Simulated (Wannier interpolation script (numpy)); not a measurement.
# Orbital and spin Hall conductivity of Pt

Pt (space group Fm3̄m, No. 225); a = 3.922 Å. Bands with spin–orbit coupling from PBE in Quantum ESPRESSO were turned into Wannier functions on 6 × 6 × 6 k-points and interpolated to 138 × 138 × 138 for the sum, with Fermi occupations at 300 K. Both curves are the component with angular momentum along z, current along x and field along y. The orbital current counts angular momentum about the atoms, in d and f shells and in the p shells of p-block atoms. Counting the metals' outer p shells too can change it greatly.

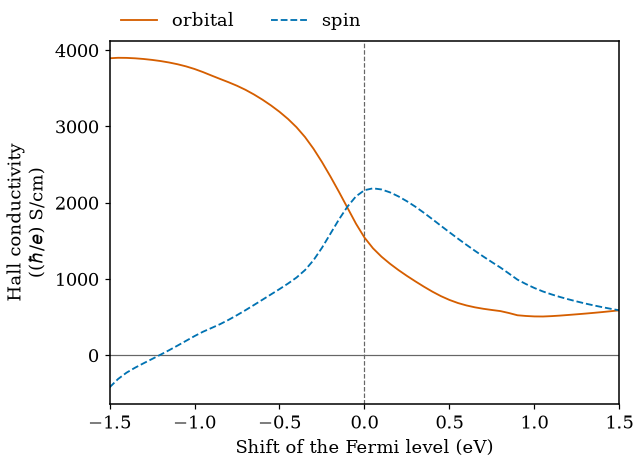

At the Fermi level the orbital Hall conductivity is 1540 (ħ/e) S/cm and the spin Hall conductivity 2160 (ħ/e) S/cm. The spin part is the larger one there. Over the range shown the spin curve changes sign at about −1.20 eV and the orbital one doesn't. The horizontal axis shifts the Fermi level through fixed bands, a rough stand-in for doping or alloying. The sum holds the intrinsic contribution only, without scattering.

Values given without a source come from calculations.

Wall times in the study that this comes from, which may hold more runs than are used here (PBE, spin-orbit, Pt, 1 atom, cutoff 966 eV), on shared hosts:

| program | run | k-mesh | hardware | wall time |
| --- | --- | --- | --- | --- |
| Quantum ESPRESSO's pw.x | SCF | 9×9×9 | 4 MPI ranks of Arm Neoverse V1 | 11 s |
| Quantum ESPRESSO's pw.x | states at fixed density | 6×6×6 | 4 MPI ranks of Arm Neoverse V1 | 77 s |
| Wannier interpolation script | sums over meshes up to 138×138×138 | 6×6×6 | 4 threads of Arm Neoverse V1 | 36 s |

Each time is that of one step. Some steps read the files of earlier runs, which need not all be listed here.
